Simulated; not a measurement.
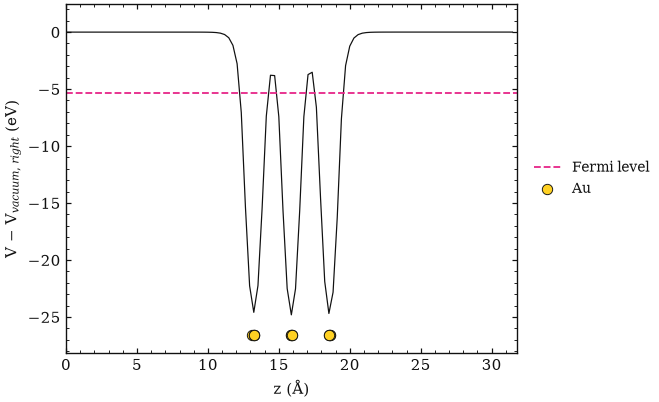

Plane-averaged electrostatic potential energy of an electron across the slab; circles at the bottom mark the heights of the atoms.

Input of the run:

```
crystal:
  lattice:
    - [5.4684362445, 0.0, 0.0]
    - [-2.7342181222, 4.7358047067, 0.0]
    - [0.0, 0.0, 31.7593983137]
  atoms:
    - { symbol: Au, position: [0.6614275214, 0.3386901552, 0.6073473251] }
    - { symbol: Au, position: [0.1610540599, 0.3386951038, 0.6124545326] }
    - { symbol: Au, position: [0.6614576052, 0.8381521523, 0.6125353983] }
    - { symbol: Au, position: [0.1616735553, 0.8393993922, 0.6116197506] }
    - { symbol: Au, position: [0.487703179, 0.5120877802, 0.6948761816] }
    - { symbol: Au, position: [0.986862768, 0.5120307089, 0.6935771811] }
    - { symbol: Au, position: [0.487840247, 0.0129778945, 0.6936070671] }
    - { symbol: Au, position: [0.9876751588, 0.0121740941, 0.6958272685] }
    - { symbol: Au, position: [0.3156958674, 0.6841083773, 0.7784966201] }
    - { symbol: Au, position: [0.8158321754, 0.6838523713, 0.7791530912] }
    - { symbol: Au, position: [0.3159829079, 0.1840101934, 0.7791502044] }
    - { symbol: Au, position: [0.8156620271, 0.1841630487, 0.7784146657] }
basis:
  ecutwfc: 420
kpoints:
  mp_grid: { grid: [9, 9, 1] }
hamiltonian:
  xc: pbe
  dispersion: d3bj
scf:
  occupations: { method: gaussian, width: 0.1 }
output:
  forces: true
  stress: true
  eigenvalues: true
efield:
  axis: 3
  dipole_correction: true
  ramp_width: 0.04
```

Launched with:
```bash
dft run input.yaml --threads 8 --pin off --max-ram 20480MiB --backend cpu --events-out ev --progress --plain --runs-dir out
```

> Read off the work function of each face.

The work function is 5.33 eV, the same on both faces. The two vacuum levels agree, so the slab has no net dipole along its normal.

> How thick are slab and vacuum?

The outermost atoms are 5.5 Å apart, which leaves 26.3 Å of vacuum in a cell 31.8 Å high.

Spin-orbit coupling is left out, which matters for Au.

Time and hardware: a run of the PBE+D3(BJ) single point behind this (12 atoms in its input) took 70 s (wall time) on 8 threads of Arm Neoverse V2, with a peak memory of 5.5 GiB. The host was shared with other jobs. The program was a development build.
